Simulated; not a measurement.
# Preparing RbCrO3F (P2_12_12_1) as a host crystal

Before any defect goes in: RbCrO3F (P2_12_12_1) at rest, and how it screens a charge.

Method: plane-wave PAW DFT, PBEsol; relaxation of the host's cell and atoms; PAW set soft_1, in the first sound run; inputs show where later runs differ.

## 1. The starting structure

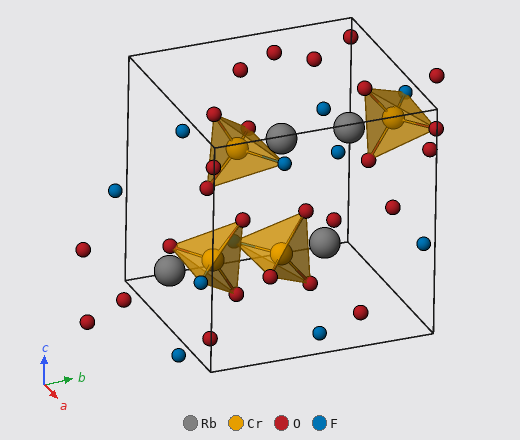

Start, viewed slightly off an axis; rubidium grey, chromium orange, oxygen red, fluorine blue. Some periodic images of atoms are drawn too.

## 2. Host cell relaxation

Cell and atoms are relaxed together, until forces and stress fall under their thresholds.

The input, cell/input.yaml:

```yaml
crystal:
  lattice:
    - [7.13498, 0.0, 0.0]
    - [0.0, 7.828875, 0.0]
    - [0.0, 0.0, 8.115649]
  atoms:
    - { symbol: Rb, position: [0.249686, 0.898333, 0.628818] }
    - { symbol: Rb, position: [0.250314, 0.101667, 0.128818] }
    - { symbol: Rb, position: [0.749686, 0.601667, 0.371182] }
    - { symbol: Rb, position: [0.750314, 0.398333, 0.871182] }
    - { symbol: Cr, position: [0.244506, 0.398309, 0.620305] }
    - { symbol: Cr, position: [0.255494, 0.601691, 0.120305] }
    - { symbol: Cr, position: [0.744506, 0.101691, 0.379695] }
    - { symbol: Cr, position: [0.755494, 0.898309, 0.879695] }
    - { symbol: O, position: [0.244134, 0.266721, 0.465557] }
    - { symbol: O, position: [0.255866, 0.733279, 0.965557] }
    - { symbol: O, position: [0.744134, 0.233279, 0.534443] }
    - { symbol: O, position: [0.755866, 0.766721, 0.034443] }
    - { symbol: O, position: [0.246039, 0.290641, 0.791695] }
    - { symbol: O, position: [0.253961, 0.709359, 0.291695] }
    - { symbol: O, position: [0.746039, 0.209359, 0.208305] }
    - { symbol: O, position: [0.753961, 0.790641, 0.708305] }
    - { symbol: O, position: [0.059552, 0.519548, 0.614075] }
    - { symbol: O, position: [0.440448, 0.480452, 0.114075] }
    - { symbol: O, position: [0.559552, 0.980452, 0.385925] }
    - { symbol: O, position: [0.940448, 0.019548, 0.885925] }
    - { symbol: F, position: [0.951081, 0.968196, 0.385954] }
    - { symbol: F, position: [0.548919, 0.031804, 0.885954] }
    - { symbol: F, position: [0.451081, 0.531804, 0.614046] }
    - { symbol: F, position: [0.048919, 0.468196, 0.114046] }
basis:
  ecutwfc: 420
  xc_grid: 2
hamiltonian:
  xc: pbesol
  pseudopotentials: { kind: paw, paw: { folder: soft_1 }, xc_functional: pbe }
kpoints:
  mp_grid: { grid: [4, 4, 4] }
scf:
  occupations: { method: fixed }
  max_iter: 100
relax:
  f_tol: 0.005
  max_steps: 60
  cell: {}
output:
  forces: true
  stress: true
checkpoint:
  write: "../cell.run"
  compress: false
  write_wavefunctions: false
  write_every: 100000
```

The run is started by

```console
$ dft run input.yaml --threads 4 --pin off --max-ram 15073MiB --backend cpu --events-out ev --progress --plain --runs-dir out
```

Numbers of over 12 decimals in the logs are rounded to 6 here.

The program printed:

```text
[... repeated set-up lines and file paths are left out, and long positions are rounded to six places ...]
Engine: dft, aarch64-unknown-linux-gnu
Pseudopotentials: kind: paw
Pseudopotential: Rb, paw, valence charge 9, recommended cutoff 420 eV (normal), soft_1/Rb.paw
Pseudopotential: Cr, paw, valence charge 14, recommended cutoff 420 eV (normal), soft_1/Cr.paw
Pseudopotential: O, paw, valence charge 6, recommended cutoff 420 eV (normal), soft_1/O.paw
Pseudopotential: F, paw, valence charge 7, recommended cutoff 420 eV (normal), soft_1/F.paw
Functional definition: PBEsol
  exchange = pbesol_x
  correlation = pbesol_c
Crystal: 24 atoms, lattice volume = 453.331 Å³
Basis set: ecut = 420 eV, 8859 PW (Γ), exchange–correlation on 96×108×120 points (8 copies of the dense FFT grid, shifted against one another)
Bands: 120, of which v1, the nominal top of the filled ones, is band 96 counted from 1 (95 counted from 0)
Symmetry: 4 space group operations
Space group: P212121 (ITA 19), of the structure as read, at distance tolerance 7.7e-5 Å
k-points: 27 of 64 (time reversal used)
Non-local potential: Rb, projectors of the file, l = 0: 3, l = 1: 2, l = 2: 2
Non-local potential: Cr, projectors of the file, l = 0: 3, l = 1: 2, l = 2: 3, l = 3: 1
Non-local potential: O, projectors of the file, l = 0: 2, l = 1: 2, l = 2: 1
Non-local potential: F, projectors of the file, l = 0: 2, l = 1: 2, l = 2: 1
PAW form: soft (Blöchl's): semilocal exchange-correlation on the pseudo side does not see the compensation charge
PAW frozen core: Rb, regenerated for the run's functional, and the local potential with it (the file was generated under x = pbe(κ = 0.804, μ = 0.219515), c = pbe(β = 0.066725))
PAW frozen core: Cr, regenerated for the run's functional, and the local potential with it (the file was generated under x = pbe(κ = 0.804, μ = 0.219515), c = pbe(β = 0.066725))
PAW frozen core: O, regenerated for the run's functional, and the local potential with it (the file was generated under x = pbe(κ = 0.804, μ = 0.219515), c = pbe(β = 0.066725))
PAW frozen core: F, regenerated for the run's functional, and the local potential with it (the file was generated under x = pbe(κ = 0.804, μ = 0.219515), c = pbe(β = 0.066725))
PAW one-centre angular grid: Rb, 110 points (default); XC on 64 Gauss nodes
PAW one-centre angular grid: Cr, 590 points (default); XC on 64 Gauss nodes
PAW one-centre angular grid: O, 110 points (default); XC on 64 Gauss nodes
PAW one-centre angular grid: F, 110 points (default); XC on 64 Gauss nodes
Initial density: superposition of atomic densities (chi_scale 0.1, normalization cell, long waves kept (reshape's long-wave potential 0.02 eV rms))
Initial wavefunctions: pseudopotential atomic-orbital guess
Functional: x = pbesol(κ = 0.804, μ = 0.123457), c = pbesol(β = 0.046)
SCF iter   1: F=—  HF=-36226.920021 eV  |F-HF|=—  |Δ(HF+E_count)|=         —  Δρ=1.73e-1  dr2=1.54e2  ethr=3.10e-3  ⟨swp⟩=4.6  Hψ=9488  notcnv=0  defer=510
preconditioner: auto → Resta (q_TF=auto, 2.364 Å⁻¹)  ε∞=4.7  [insulator: Δε(μ)=1.853 eV  Ē_g=11.231 eV  n_scr=90 (ndim 8)  ℏωp=21.5 eV  f_vac=0.033  ε∞_Penn≈4.7]
SCF iter   2: F=—  HF=-36217.700742 eV  |F-HF|=—  |Δ(HF+E_count)|=    9.22e0  Δρ=1.31e-1  dr2=4.80e1  ethr=3.10e-3  ⟨swp⟩=3.7  Hψ=8810  notcnv=0  defer=406
SCF iter   3: F=—  HF=-36207.210456 eV  |F-HF|=—  |Δ(HF+E_count)|=    1.05e1  Δρ=5.28e-2  dr2=1.25e1  ethr=3.10e-3  ⟨swp⟩=2.6  Hψ=5957  notcnv=0  defer=500
SCF iter   4: F=—  HF=-36208.993861 eV  |F-HF|=—  |Δ(HF+E_count)|=    1.78e0  Δρ=9.45e-2  dr2=4.36e1  ethr=3.10e-3  ⟨swp⟩=3.0  Hψ=6513  notcnv=0  defer=499  recentre
SCF iter   5: F=—  HF=-36205.293538 eV  |F-HF|=—  |Δ(HF+E_count)|=    3.70e0  Δρ=1.82e-2  dr2=2.17e0  ethr=3.10e-3  ⟨swp⟩=3.0  Hψ=6420  notcnv=0  defer=484
SCF iter   6: F=—  HF=-36205.013924 eV  |F-HF|=—  |Δ(HF+E_count)|=   2.80e-1  Δρ=7.15e-3  dr2=3.17e-1  ethr=1.13e-3  ⟨swp⟩=2.0  Hψ=4334  notcnv=0  defer=428
SCF iter   7: F=—  HF=-36204.989764 eV  |F-HF|=—  |Δ(HF+E_count)|=   2.42e-2  Δρ=5.47e-3  dr2=1.63e-1  ethr=1.65e-4  ⟨swp⟩=3.0  Hψ=5246  notcnv=0  defer=585
SCF iter   8: F=—  HF=-36204.978404 eV  |F-HF|=—  |Δ(HF+E_count)|=   1.14e-2  Δρ=1.77e-3  dr2=1.61e-2  ethr=8.48e-5  ⟨swp⟩=2.0  Hψ=4200  notcnv=0  defer=552
SCF iter   9: F=—  HF=-36204.978778 eV  |F-HF|=—  |Δ(HF+E_count)|=   3.75e-4  Δρ=6.73e-4  dr2=2.49e-3  ethr=8.36e-6  ⟨swp⟩=2.0  Hψ=4158  notcnv=0  defer=588
SCF iter  10: F=—  HF=-36204.979227 eV  |F-HF|=—  |Δ(HF+E_count)|=   4.49e-4  Δρ=5.86e-4  dr2=1.53e-3  ethr=1.30e-6  ⟨swp⟩=2.0  Hψ=4724  notcnv=0  defer=592
SCF iter  11: F=—  HF=-36204.979189 eV  |F-HF|=—  |Δ(HF+E_count)|=   3.82e-5  Δρ=1.19e-4  dr2=7.57e-5  ethr=7.98e-7  ⟨swp⟩=2.0  Hψ=3501  notcnv=0  defer=324
SCF iter  12: F=—  HF=-36204.979467 eV  |F-HF|=—  |Δ(HF+E_count)|=   2.78e-4  Δρ=5.92e-5  dr2=2.07e-5  ethr=3.94e-8  ⟨swp⟩=2.0  Hψ=4334  notcnv=0  defer=324
SCF iter  13: F=—  HF=-36204.979480 eV  |F-HF|=—  |Δ(HF+E_count)|=   1.30e-5  Δρ=3.81e-5  dr2=7.50e-6  ethr=1.08e-8  ⟨swp⟩=2.0  Hψ=4451  notcnv=0  defer=324
SCF iter  14: F=—  HF=-36204.979481 eV  |F-HF|=—  |Δ(HF+E_count)|=   8.51e-7  Δρ=1.38e-5  dr2=9.88e-7  ethr=3.90e-9  ⟨swp⟩=2.0  Hψ=3020  notcnv=0  defer=324
SCF iter  15: F=-36204.979481 eV  HF=-36204.979481 eV  |F-HF|=1.79e-9  |Δ(HF+E_count)|=   2.37e-7  Δρ=3.17e-6  dr2=5.02e-8  ethr=5.21e-11  ⟨swp⟩=3.0  Hψ=11851  notcnv=0
SCF 1 converged in 15 iterations: F = -36204.979481 eV  dr2 = 5.02e-8
  greatest PAW one-centre occupation: 1.001 electrons in one spin orbital (limit 2), on the Cr atom at site 7 (counted from 0), in its partial waves of l = 0
relax step   1: F+E_penalty+E_count = -36204.97948097 eV  Δ(F+E_penalty+E_count) = +0.000e0 eV  max|allowed force component| = 9.917e-1 eV/Å  Δτ_max = 0.0000 Å  P = -4.238 GPa  Ω = 453.331 Å³  (15 SCF iters, dr2 threshold 1.00e-7 eV, accepted)
[... the SCF cycles and remarks between the steps are left out from here to the last step ...]
relax step   2: F+E_penalty+E_count = -36205.36069973 eV  Δ(F+E_penalty+E_count) = -3.812e-1 eV  max|allowed force component| = 4.460e-1 eV/Å  Δτ_max = 0.1093 Å  P = -1.253 GPa  Ω = 415.974 Å³  energy of the carried Pulay correction = +6.674e-2 eV  (11 SCF iters, dr2 threshold 2.40e-6 eV, accepted)
relax step   3: F+E_penalty+E_count = -36205.41439071 eV  Δ(F+E_penalty+E_count) = -5.369e-2 eV  max|allowed force component| = 5.835e-2 eV/Å  Δτ_max = 0.0924 Å  P = +0.134 GPa  Ω = 419.291 Å³  energy of the carried Pulay correction = +6.058e-2 eV  (9 SCF iters, dr2 threshold 2.40e-6 eV, accepted)
[...]
relax step  15: F+E_penalty+E_count = -36205.44125207 eV  Δ(F+E_penalty+E_count) = -2.476e-4 eV  max|allowed force component| = 4.268e-3 eV/Å  Δτ_max = 0.0051 Å  P = +0.003 GPa  Ω = 418.072 Å³  energy of the carried Pulay correction = +6.284e-2 eV  (10 SCF iters, dr2 threshold 5.54e-9 eV, accepted)
relax step  16: F+E_penalty+E_count = -36205.40174818 eV  Δ(F+E_penalty+E_count) = +3.950e-2 eV  max|allowed force component| = 4.243e-3 eV/Å  Δτ_max = 0.0000 Å  P = -0.180 GPa  Ω = 418.072 Å³  stress off target by 2.05e-1 GPa  SCF on the basis re-selected at this cell (its energy is not comparable with the rows above)  (9 SCF iters)
relax step  17: F+E_penalty+E_count = -36205.41262273 eV  Δ(F+E_penalty+E_count) = -1.087e-2 eV  max|allowed force component| = 2.705e-2 eV/Å  Δτ_max = 0.0237 Å  P = +0.020 GPa  Ω = 413.432 Å³  energy of the carried Pulay correction = +8.436e-3 eV  (9 SCF iters, dr2 threshold 1.05e-7 eV, accepted)
relax step  18: F+E_penalty+E_count = -36205.41254337 eV  Δ(F+E_penalty+E_count) = +7.937e-5 eV  max|allowed force component| = 1.006e-2 eV/Å  Δτ_max = 0.0126 Å  P = -0.023 GPa  Ω = 413.577 Å³  energy of the carried Pulay correction = +8.177e-3 eV  (9 SCF iters, dr2 threshold 4.57e-8 eV, accepted)
relax step  19: F+E_penalty+E_count = -36205.41247145 eV  Δ(F+E_penalty+E_count) = +7.192e-5 eV  max|allowed force component| = 4.260e-3 eV/Å  Δτ_max = 0.0041 Å  P = -0.004 GPa  Ω = 413.639 Å³  energy of the carried Pulay correction = +8.068e-3 eV  (9 SCF iters, dr2 threshold 6.32e-9 eV, accepted)
iter 1 solved again at ethr=1.13e-7 eV; its pass at ethr=3.10e-3 eV (dr2=2.17e-4 eV) is discarded
SCF iter   1: F=—  HF=-36205.404178 eV  |F-HF|=—  |Δ(HF+E_count)|=         —  Δρ=6.07e-5  dr2=2.23e-6  ethr=1.13e-7  ⟨swp⟩=3.2  Hψ=17766  notcnv=0  defer=592
SCF iter   2: F=—  HF=-36205.404900 eV  |F-HF|=—  |Δ(HF+E_count)|=   7.22e-4  Δρ=3.43e-5  dr2=2.56e-6  ethr=1.16e-9  ⟨swp⟩=2.0  Hψ=5461  notcnv=0  defer=508
SCF iter   3: F=—  HF=-36205.404901 eV  |F-HF|=—  |Δ(HF+E_count)|=   1.11e-6  Δρ=4.07e-5  dr2=6.53e-6  ethr=1.16e-9  ⟨swp⟩=2.8  Hψ=6309  notcnv=0  defer=471  recentre
SCF iter   4: F=—  HF=-36205.404901 eV  |F-HF|=—  |Δ(HF+E_count)|=   4.73e-7  Δρ=6.65e-6  dr2=8.47e-8  ethr=1.16e-9  ⟨swp⟩=2.9  Hψ=6076  notcnv=0  defer=502
SCF iter   5: F=—  HF=-36205.404901 eV  |F-HF|=—  |Δ(HF+E_count)|=   2.63e-8  Δρ=1.18e-6  dr2=4.50e-9  ethr=4.41e-11  ⟨swp⟩=2.0  Hψ=3969  notcnv=0  defer=506
SCF iter   6: F=—  HF=-36205.404901 eV  |F-HF|=—  |Δ(HF+E_count)|=  9.53e-10  Δρ=4.15e-7  dr2=9.34e-10  ethr=2.35e-12  ⟨swp⟩=2.0  Hψ=4068  notcnv=0  defer=506
SCF iter   7: F=-36205.404901 eV  HF=-36205.404901 eV  |F-HF|=1.16e-10  |Δ(HF+E_count)|=  4.37e-11  Δρ=1.85e-7  dr2=1.60e-10  ethr=1.00e-12  ⟨swp⟩=4.0  Hψ=8883  notcnv=0
SCF 20 converged in 7 iterations: F = -36205.404901 eV  dr2 = 1.60e-10
relax step  20: F+E_penalty+E_count = -36205.40490070 eV  Δ(F+E_penalty+E_count) = +7.571e-3 eV  max|allowed force component| = 4.322e-3 eV/Å  Δτ_max = 0.0000 Å  P = -0.027 GPa  Ω = 413.639 Å³  stress off target by 2.93e-2 GPa  SCF on the basis re-selected at this cell (its energy is not comparable with the rows above)  (7 SCF iters)
basis re-selected at this cell: Δ(F+E_penalty+E_count) = +7.571e-3 eV, ΔP = -0.022 GPa vs the last step (what re-selecting the basis moved, of the pressure what is left beyond the Pulay correction that the steps carried, after the strain that the cell walked [...]
SCF converged after 7 iterations
Free energy (F): -36205.404901 eV
Harris-Foulkes:  -36205.404901 eV  (|F-HF|=1.16e-10)
Internal energy: -36205.404901 eV  (E = F + TS)
E sigma→0 (E₀):  -36205.404901 eV
Fermi energy:    2.249829 eV
--- Per-component energies (eV) ---
  E_band       = -2331.859010
  E_kinetic    = 4711.245584
  E_local      = -20612.714183  (includes V_loc(G=0)·N_el)
  E_nonlocal   = 1892.644624
  E_hartree    = 8128.063956
  E_xc         = -2092.611652
  E_vxc        = -2567.253242  (∫ρ·V_xc dr)
  E_paw        = -17705.814895  (= ΣΔE_a)
  E_vpaw       = -2011.923876  (= ΣTr[D̂ρ^β])
  E_aug_tail   = 0.014863  (compensation charges beyond the density's cutoff)
  E_ewald      = -10527.961108
  E_core_change = 1.727910  (= ΣΔE_core)
  E_smearing   = -0.000000  (= −TS)
  E_closure    = 0.000000  (closes the sum)
  Σ components = -36205.404901   (vs F -36205.404901, Δ=0.00e0)
--- Forces (eV/Å), atoms counted from 1 ---
  atom   1  Rb     0.00003363     0.00004897     0.00011949
  atom   2  Rb    -0.00003363    -0.00004897     0.00011949
  atom   3  Rb     0.00003363    -0.00004897    -0.00011949
  atom   4  Rb    -0.00003363     0.00004897    -0.00011949
  atom   5  Cr     0.00090752     0.00432191    -0.00036860
  atom   6  Cr    -0.00090752    -0.00432191    -0.00036860
  atom   7  Cr     0.00090752    -0.00432191     0.00036860
  atom   8  Cr    -0.00090752     0.00432191     0.00036860
  atom   9  O      0.00006931    -0.00195159     0.00014161
  atom  10  O     -0.00006931     0.00195159     0.00014161
  atom  11  O      0.00006931     0.00195159    -0.00014161
  atom  12  O     -0.00006931    -0.00195159    -0.00014161
  atom  13  O      0.00101034    -0.00035430    -0.00110753
  atom  14  O     -0.00101034     0.00035430    -0.00110753
  atom  15  O      0.00101034     0.00035430     0.00110753
  atom  16  O     -0.00101034    -0.00035430     0.00110753
  atom  17  O     -0.00056912    -0.00052803     0.00012573
  atom  18  O      0.00056912     0.00052803     0.00012573
  atom  19  O     -0.00056912     0.00052803    -0.00012573
  atom  20  O      0.00056912    -0.00052803    -0.00012573
  atom  21  F     -0.00070001     0.00203125    -0.00131866
  atom  22  F      0.00070001    -0.00203125    -0.00131866
  atom  23  F     -0.00070001    -0.00203125     0.00131866
  atom  24  F      0.00070001     0.00203125     0.00131866
  max |Σ_I F_I| component: 7.59e-19 eV/Å
--- Stress (GPa, compression-positive) ---
       -0.023320       0.000000      -0.000000
        0.000000      -0.028034       0.000000
       -0.000000       0.000000      -0.029321
  P = ⅓ Tr σ = -0.0269 GPa (-0.269 kbar)
--- Relaxed structure (18 steps of the walk, 17 accepted, 2 SCFs on fresh bases) ---
  F+E_penalty+E_count = -36205.40490070 eV   max|allowed force component| = 4.322e-3 eV/Å   (the final SCF, on the basis selected at the relaxed cell)
  cell:  # Å, volume = 413.6386 Å³
    - [7.035926, 0, 1.8908557936639712e-17]
    - [0, 7.497825, 0]
    - [2.1507449118278136e-17, 0, 7.840874]
  atoms:
    - { symbol: Rb, position: [0.271601, 0.906388, 0.624878] }
    - { symbol: Rb, position: [0.228399, 0.093612, 0.124878] }
    - { symbol: Rb, position: [0.771601, 0.593612, 0.375122] }
    - { symbol: Rb, position: [0.728399, 0.406388, 0.875122] }
    - { symbol: Cr, position: [0.237769, 0.394908, 0.617058] }
    - { symbol: Cr, position: [0.262231, 0.605092, 0.117058] }
    - { symbol: Cr, position: [0.737769, 0.105092, 0.382942] }
    - { symbol: Cr, position: [0.762231, 0.894908, 0.882942] }
    - { symbol: O, position: [0.211486, 0.265986, 0.455834] }
    - { symbol: O, position: [0.288514, 0.734014, 0.955834] }
    - { symbol: O, position: [0.711486, 0.234014, 0.544166] }
    - { symbol: O, position: [0.788514, 0.765986, 0.044166] }
    - { symbol: O, position: [0.280809, 0.277633, 0.783478] }
    - { symbol: O, position: [0.219191, 0.722367, 0.283478] }
    - { symbol: O, position: [0.780809, 0.222367, 0.216522] }
    - { symbol: O, position: [0.719191, 0.777633, 0.716522] }
    - { symbol: O, position: [0.050483, 0.513938, 0.644505] }
    - { symbol: O, position: [0.449517, 0.486062, 0.144505] }
    - { symbol: O, position: [0.550483, 0.986062, 0.355495] }
    - { symbol: O, position: [0.949517, 0.013938, 0.855495] }
    - { symbol: F, position: [0.931309, 0.960002, 0.415598] }
    - { symbol: F, position: [0.568691, 0.039998, 0.915598] }
    - { symbol: F, position: [0.431309, 0.539998, 0.584402] }
    - { symbol: F, position: [0.068691, 0.460002, 0.084402] }
```

It took 11 min on 4 threads of Arm Neoverse V2, shared host; peak memory 1.9 GiB; 44 min of CPU time.

Relaxation path:

```
step  energy less that of the first step (eV)  largest force component (eV/Å)  pressure (GPa)  volume (Å³)
   1                                   0.0000                          0.9917           -4.24       453.33
   2                                  -0.3812                          0.4460           -1.25       415.97
   3                                  -0.4349                          0.0583            0.13       419.29
   4                                  -0.4383                          0.0371            0.06       420.07
   5                                  -0.4397                          0.0157            0.00       420.24
   6                                  -0.4411                          0.0721           -0.19       420.90
   7                                  -0.4433                          0.0865           -0.23       420.87
   8                                  -0.4492                          0.1103           -0.28       420.15
   9                                  -0.4530                          0.0560            0.15       419.59
  10                                  -0.4607                          0.0151            0.06       417.90
  11                                  -0.4482                          0.2079           -0.66       418.66
  12                                  -0.4599                          0.0081            0.00       418.74
  13                                  -0.4614                          0.0190           -0.04       418.15
  14                                  -0.4615                          0.0094           -0.02       418.18
  15                                  -0.4618                          0.0043            0.00       418.07
  16                                  -0.4223                          0.0042           -0.18       418.07
  17                                  -0.4331                          0.0271            0.02       413.43
  18                                  -0.4331                          0.0101           -0.02       413.58
  19                                  -0.4330                          0.0043            0.00       413.64
 20*                                  -0.4254                          0.0043           -0.03       413.64
```

Relaxation steps marked * repeat the geometry before them on a plane-wave basis chosen anew for their cell, so energy and pressure can jump there. The log counts 2 steps on a newly chosen plane-wave basis, not all of them marked here; energy and pressure can jump at such steps. Relaxation step 11 was tried and not accepted.

The run keeps the 4 symmetry operations that it works with, so distortions that break them were not tested.

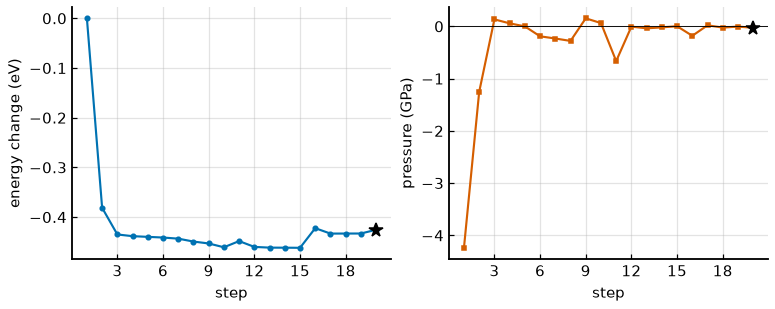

Energy and pressure along the relaxation. Stars mark steps on a basis chosen anew.

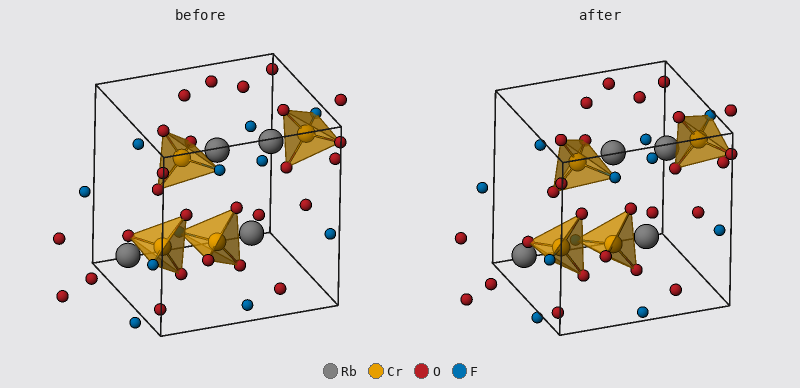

Before and after, at one scale.

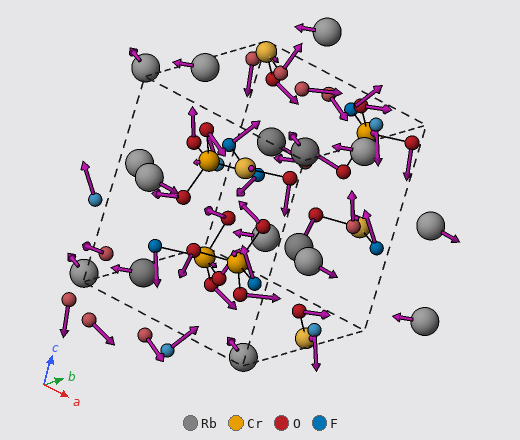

Displacements in the relaxation, exaggerated, measured against the changing cell; the longest in the cell stands for 0.28 Å. Some periodic images of atoms are drawn too.

```
conventional cell, symmetrised  before  after  change
                         a (Å)   7.135  7.036  -1.4 %
                         b (Å)   7.829  7.498  -4.2 %
                         c (Å)   8.116  7.841  -3.4 %
              volume (Å³/atom)   18.89  17.23  -8.8 %
```

The atoms that moved most (Å, as changes of fractional coordinates times the final cell):

```
atom      dx      dy      dz  length
 F22   0.139   0.061   0.232   0.278
 F23  -0.139   0.061  -0.232   0.278
 F24   0.139  -0.061  -0.232   0.278
 F21  -0.139  -0.061   0.232   0.278
 O14  -0.245   0.098  -0.064   0.271
 O15   0.245   0.098   0.064   0.271
 O16  -0.245  -0.098   0.064   0.271
 O13   0.245  -0.098  -0.064   0.271
```

Numbers from this step:

* pressure: -0.02689 GPa

The relaxation ends with a largest force component of 0.0043 eV/Å and a pressure of -0.03 GPa.

(Continued in part 2 of 3.)

[Logs are printed without paths, hosts, clocks, repeated set-up lines and the standing remarks that a program may print on its own settings, such as how far it seeks lower states.]

[Hosts, paths, dates, database ids (printed as entryN), source tags and the programs' standing remarks are cut or masked in the printed files.]

[Runs of the host that timed out are not shown.]

[For some hosts the program warned that the k-mesh of the response run may be too coarse for force constants and the static dielectric constant; such warnings are not always shown.]
